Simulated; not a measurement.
# InSb: single-point calculation

System: InSb (F-43m, 2 atoms in the cell).
Method: DFT, PBE, plane waves, PAW, no spin polarisation.

The structure derives from an entry of the Crystallography Open Database.

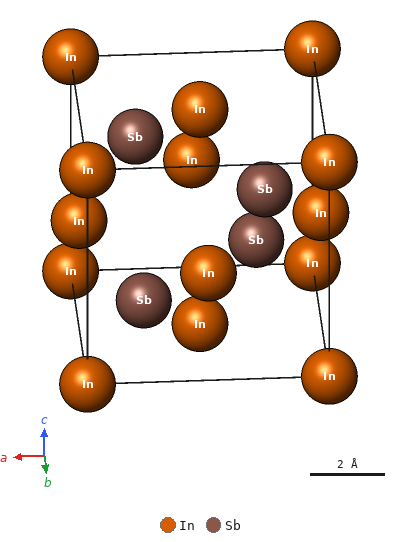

Fig. 1: The structure as given in the input (spheres-only view of the cell 4 times as large as that of the calculation, set on its symmetry axes, seen at an oblique angle). An atom can appear more than once, as a periodic image.

### Input file
```yaml
crystal:
  lattice:
    - [0.0, 3.3172599326, 3.3172599326]
    - [3.3172599326, 0.0, 3.3172599326]
    - [3.3172599326, 3.3172599326, 0.0]
  atoms:
    - { symbol: In, position: [0.0, 0.0, 0.0] }
    - { symbol: Sb, position: [0.75, 0.75, 0.75] }
basis:
  ecutwfc: 420
  ecutrho_ratio: 4
kpoints:
  mp_grid: { grid: [10, 10, 10], shift: [0.5, 0.5, 0.5] }
hamiltonian:
  xc: pbe
scf:
  occupations: { method: gaussian, width: 0.05 }
output:
  forces: true
  stress: true
  write_density: true
  write_potential: true
  elf: true
  volumetric_format: npy
```

Run on 4 threads of Arm Neoverse V2, 24 GiB of memory available, shared host.

Run as:
```bash
dft run input.yaml --threads 4 --pin off --max-ram 7168MiB --backend cpu --events-out ev --progress --plain --runs-dir out
```

### What the program printed
```
Warning: crystal.symmetry: narrowed to the stabiliser of the k-point mesh — unitary ops 24 → 6; excluded 18 operations that carry a point of the 10×10×10 mesh (shift [0.5, 0.5, 0.5]) off the mesh (the run samples exactly the mesh kpoints.mp_grid names, as under crystal.symmetry.detect: false, and its converged state has the mesh's symmetry, not the crystal's; ε∞, the Born charges and the force constants of a linear response (`dielectric:` by the response, `phonons.method: dfpt`) are averaged over those of the crystal's operations that the state keeps within a tolerance, where `mesh_tensors`, `unaveraged_element` or `gamma_mean_max_change_ev_ang2` stands beside them; a row that `dielectric.field_direction` solves alone is averaged likewise, with nothing beside; a Γ-centred mesh of equal divisions is mapped onto itself by every operation and keeps the whole group, as does a half-shifted one under kpoints.further_shifts: images)
Engine: dft, aarch64-unknown-linux-gnu
Pseudopotentials: kind: paw
Pseudopotential: In, paw, valence charge 13, recommended cutoff 420 eV (normal), In.paw
Pseudopotential: Sb, paw, valence charge 15, recommended cutoff 420 eV (normal), Sb.paw
Functional definition: PBE
  parameter kappa = 0.804
  parameter beta = 0.06672455060314922
  exchange = pbe_x(kappa = kappa, mu = beta*pi^2/3)
  correlation = pbe_c(beta = beta)
Crystal: 2 atoms, lattice volume = 73.008 Å³
Basis set: ecut = 420 eV, 1411 PW (Γ), exchange–correlation on 64×64×64 points (8 copies of the dense FFT grid, shifted against one another)
Bands: 18, of which v1, the nominal top of the filled ones, is band 14 counted from 1 (13 counted from 0)
Symmetry: 6 space group operations
k-points: 110 of 1000 (time reversal used)
Non-local potential: In, projectors of the file, l = 0: 2, l = 1: 2, l = 2: 2, l = 3: 2
Non-local potential: Sb, projectors of the file, l = 0: 2, l = 1: 2, l = 2: 2, l = 3: 2
PAW form: soft (Blöchl's): semilocal exchange-correlation on the pseudo side does not see the compensation charge
PAW one-centre angular grid: In, 590 points (default); XC on 64 Gauss nodes
PAW one-centre angular grid: Sb, 590 points (default); XC on 64 Gauss nodes
Initial density: superposition of atomic densities (neutral atoms: chi_scale 0, normalization atom), corrected by the library's trained network
Initial wavefunctions: pseudopotential atomic-orbital guess
Functional: x = pbe(κ = 0.804, μ = 0.2195149727645171), c = pbe(β = 0.06672455060314922)
SCF iter   1: F=—  HF=-12082.590830 eV  |F-HF|=—  |Δ(HF+E_count)|=         —  Δρ=1.67e-3  dr2=5.07e-3  ethr=1.77e-3  ⟨swp⟩=6.1  Hψ=10393  notcnv=0
preconditioner: auto → none  [insulator: Δε(μ)=0.323 eV  Ē_g=13.770 eV  σ=0.050 eV  W_gap=1.00  n_scr=14 (ndim 8)  ℏωp=18.4 eV  f_vac=0.127  D(μ)=0.00/eV (n_scr^D=0)  ε∞_Penn≈2.8]
SCF iter   2: F=—  HF=-12082.588167 eV  |F-HF|=—  |Δ(HF+E_count)|=   2.66e-3  Δρ=7.81e-4  dr2=5.53e-4  ethr=1.81e-5  ⟨swp⟩=2.0  Hψ=4290  notcnv=0
SCF iter   3: F=—  HF=-12082.588231 eV  |F-HF|=—  |Δ(HF+E_count)|=   6.40e-5  Δρ=2.37e-4  dr2=6.28e-5  ethr=1.98e-6  ⟨swp⟩=2.0  Hψ=2967  notcnv=0
SCF iter   4: F=—  HF=-12082.588325 eV  |F-HF|=—  |Δ(HF+E_count)|=   9.41e-5  Δρ=8.52e-5  dr2=5.07e-6  ethr=2.24e-7  ⟨swp⟩=2.0  Hψ=2420  notcnv=0
SCF iter   5: F=—  HF=-12082.588341 eV  |F-HF|=—  |Δ(HF+E_count)|=   1.62e-5  Δρ=3.46e-5  dr2=5.70e-7  ethr=1.81e-8  ⟨swp⟩=2.0  Hψ=3014  notcnv=0
SCF iter   6: F=—  HF=-12082.588341 eV  |F-HF|=—  |Δ(HF+E_count)|=   2.45e-7  Δρ=1.53e-5  dr2=1.08e-7  ethr=3.57e-10  ⟨swp⟩=10.3  Hψ=14880  notcnv=0
SCF iter   7: F=-12082.588341 eV  HF=-12082.588341 eV  |F-HF|=1.83e-9  |Δ(HF+E_count)|=   3.61e-9  Δρ=2.28e-6  dr2=2.50e-9  ethr=3.57e-10  ⟨swp⟩=9.8  Hψ=14083  notcnv=0
SCF 1 converged in 7 iterations: F = -12082.588341 eV  dr2 = 2.50e-9
  greatest PAW one-centre occupation: 0.995 electrons in one spin orbital (limit 2), on the Sb atom at site 1 (counted from 0), in its partial waves of l = 2
SCF converged after 7 iterations
Free energy (F): -12082.588341 eV
Harris-Foulkes:  -12082.588341 eV  (|F-HF|=1.83e-9)
Internal energy: -12082.588341 eV  (E = F + TS)
E sigma→0 (E₀):  -12082.588341 eV
Fermi energy:    6.642575 eV
--- Per-component energies (eV) ---
  E_band       = -281.142715
  E_kinetic    = 449.099931
  E_local      = -3289.109558  (includes V_loc(G=0)·N_el)
  E_nonlocal   = 729.681097
  E_hartree    = 1411.618692
  E_xc         = -353.023373
  E_vxc        = -194.583531  (∫ρ·V_xc dr)
  E_paw        = -8731.096076  (= ΣΔE_a)
  E_vpaw       = -799.465734  (= ΣTr[D̂ρ^β])
  E_aug_tail   = 0.000024  (compensation charges beyond the density's cutoff)
  E_ewald      = -2299.759078
  E_smearing   = -0.000000  (= −TS)
  E_closure    = 0.000000  (closes the sum)
  Σ components = -12082.588341   (vs F -12082.588341, Δ=0.00e0)
--- Forces (eV/Å), atoms counted from 1 ---
  atom   1  In     0.00276042     0.00276042     0.00276042
  atom   2  Sb    -0.00276201    -0.00276201    -0.00276201
  max |Σ_I F_I| component: 1.59e-6 eV/Å
--- Stress (GPa, compression-positive) ---
        0.006931      -0.004437      -0.004437
       -0.004437       0.006931      -0.004437
       -0.004437      -0.004437       0.006931
  P = ⅓ Tr σ = 0.0069 GPa (0.069 kbar)
--- Band table (eV; the first three rows and the last of 110) ---
  k-point 0: bands = ["-21.9655", "-21.9642", "-21.9642", "-21.9524", "-21.9524", "-7.9536", "-7.9517", "-7.9517", "-7.8858", "-7.8858", "-3.7605", "5.5302", "6.4764", "6.4764", "6.8037", "9.5135", "9.5318", "9.5318"]
  k-point 1: bands = ["-21.9654", "-21.9642", "-21.9642", "-21.9524", "-21.9524", "-7.9581", "-7.9500", "-7.9490", "-7.8864", "-7.8856", "-3.6523", "4.6021", "6.1286", "6.4099", "7.3518", "9.5813", "9.6385", "10.0324"]
  k-point 2: bands = ["-21.9653", "-21.9641", "-21.9640", "-21.9523", "-21.9522", "-7.9674", "-7.9458", "-7.9446", "-7.8867", "-7.8855", "-3.3956", "3.3738", "5.7836", "6.1609", "7.4652", "9.9664", "10.0799", "10.7385"]
  k-point 109: bands = ["-21.9654", "-21.9635", "-21.9634", "-21.9522", "-21.9521", "-7.9900", "-7.9358", "-7.9353", "-7.8857", "-7.8850", "-2.5380", "1.2335", "4.9507", "5.5109", "7.5963", "10.1775", "10.5644", "12.8373"]
```

### File rho_z.tsv
```
# z_ang	rho[e/angstrom^3]
# format = dft-planar-average/11
# lattice	0.000000000	3.317259933	3.317259933
# lattice	3.317259933	0.000000000	3.317259933
# lattice	3.317259933	3.317259933	0.000000000
# sites	2
# site	49	0.000000000	0.000000000	0.000000000
# site	51	4.975889899	4.975889899	4.975889899
0.000000	7.076617e-1
0.146604	6.554259e-1
0.293207	5.581586e-1
0.439811	4.387070e-1
0.586414	3.215794e-1
0.733018	2.242489e-1
0.879621	1.541863e-1
1.026225	1.097479e-1
1.172828	8.396227e-2
1.319432	6.963043e-2
1.466036	6.228086e-2
1.612639	5.973628e-2
1.759243	6.088443e-2
1.905846	6.530017e-2
2.052450	7.313180e-2
2.199053	8.497464e-2
2.345657	1.019230e-1
2.492261	1.263438e-1
2.638864	1.639300e-1
2.785468	2.257277e-1
2.932071	3.257442e-1
3.078675	4.696586e-1
3.225278	6.388367e-1
3.371882	7.862653e-1
3.518485	8.589280e-1
3.665089	8.360141e-1
3.811693	7.482116e-1
3.958296	6.565564e-1
4.104900	6.104551e-1
4.251503	6.215096e-1
4.398107	6.664675e-1
4.544710	7.064947e-1
```

### File v_z.tsv
```
# z_ang	v_es[eV]	v_tot[eV]
# format = dft-planar-average/11
# xc	pbe
# density_cutoff_ev	1680
# datasets	In=:simpson_from_first_knot:soft	Sb=:simpson_from_first_knot:soft
# lattice	0.000000000	3.317259933	3.317259933
# lattice	3.317259933	0.000000000	3.317259933
# lattice	3.317259933	3.317259933	0.000000000
# sites	2
# site	49	0.000000000	0.000000000	0.000000000
# site	51	4.975889899	4.975889899	4.975889899
0.000000	3.941748e-1	-1.028854e1
0.146604	1.163394e0	-9.138644e0
0.293207	1.963380e0	-7.856385e0
0.439811	2.842251e0	-6.395067e0
0.586414	3.848277e0	-4.720623e0
0.733018	4.964857e0	-2.884360e0
0.879621	6.128292e0	-1.015676e0
1.026225	7.231136e0	6.947290e-1
1.172828	8.139953e0	2.058377e0
1.319432	8.771367e0	2.967276e0
1.466036	9.173437e0	3.497683e0
1.612639	9.409875e0	3.786736e0
1.759243	9.489800e0	3.856744e0
1.905846	9.411607e0	3.674282e0
2.052450	9.157850e0	3.229802e0
2.199053	8.683708e0	2.489399e0
2.345657	7.963300e0	1.424348e0
2.492261	7.061078e0	1.062489e-1
2.638864	6.097859e0	-1.341630e0
2.785468	5.181586e0	-2.800208e0
2.932071	4.365255e0	-4.178398e0
3.078675	3.656034e0	-5.421133e0
3.225278	3.029637e0	-6.521627e0
3.371882	2.445911e0	-7.512212e0
3.518485	1.812647e0	-8.484765e0
3.665089	1.063057e0	-9.521756e0
3.811693	2.746677e-1	-1.056717e1
3.958296	-4.106622e-1	-1.146330e1
4.104900	-8.671240e-1	-1.204639e1
4.251503	-1.009367e0	-1.221217e1
4.398107	-8.062620e-1	-1.193329e1
4.544710	-3.016962e-1	-1.125836e1
```

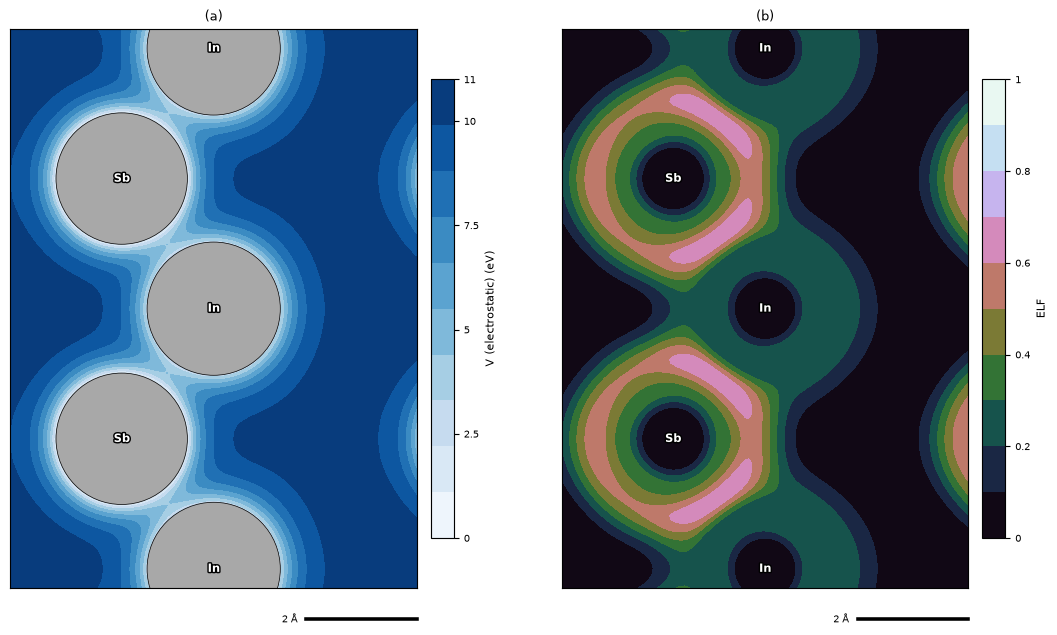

Fig. 2: (a) electrostatic potential (local pseudopotential plus Hartree) felt by an electron; (b) ELF on the (101) plane of the conventional cell. Grey discs, where drawn, cover atomic cores. The section cuts through In and Sb sites. In–Sb (2.87 Å): the ELF peaks at about 0.65 between the atoms. Outside the cores the potential energy rises away from the atoms and is highest about 2.9 Å from the nearest atoms; outside the discs it spans about 10 eV, and its zero is arbitrary. In a PAW calculation such maps are meaningful between the atoms, not at the nuclei.

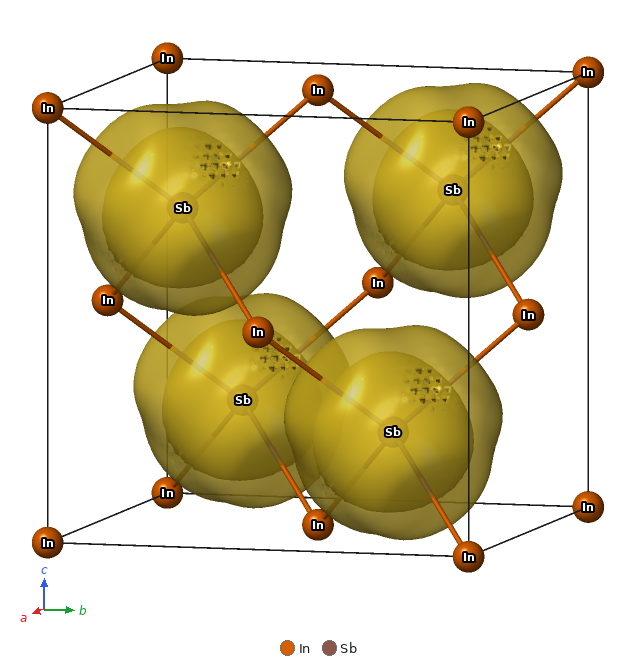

Fig. 3: Isosurface of the electron localisation function at 0.5 (yellow), seen slightly off an axis. Core shells and regions of very low density are left out. Sticks mark near contacts. The outline is the cell set on symmetry axes. Along the contacts the grid gives the following. In–Sb (2.87 Å): the ELF peaks at about 0.65 between the atoms.

### Summary

| quantity | value |
| --- | --- |
| outcome | converged |
| space group (tolerance 0.01 Å) | F-43m (216) |
| electrons treated | 28 |
| free energy | −12082.5883 eV |
| Fermi energy | 6.643 eV |
| pressure | 0.01 GPa |
| largest force (length of the vector) | 0.005 eV/Å |
| wall time | 6.8 s (CPU time 26 s) |
| peak memory | 0.48 GiB |

### Remarks

Settings chosen away from the usual ones: kpoints.mp_grid.shift = [0.5, 0.5, 0.5]. The program warns: the k-point mesh lowers the symmetry that the run can use.
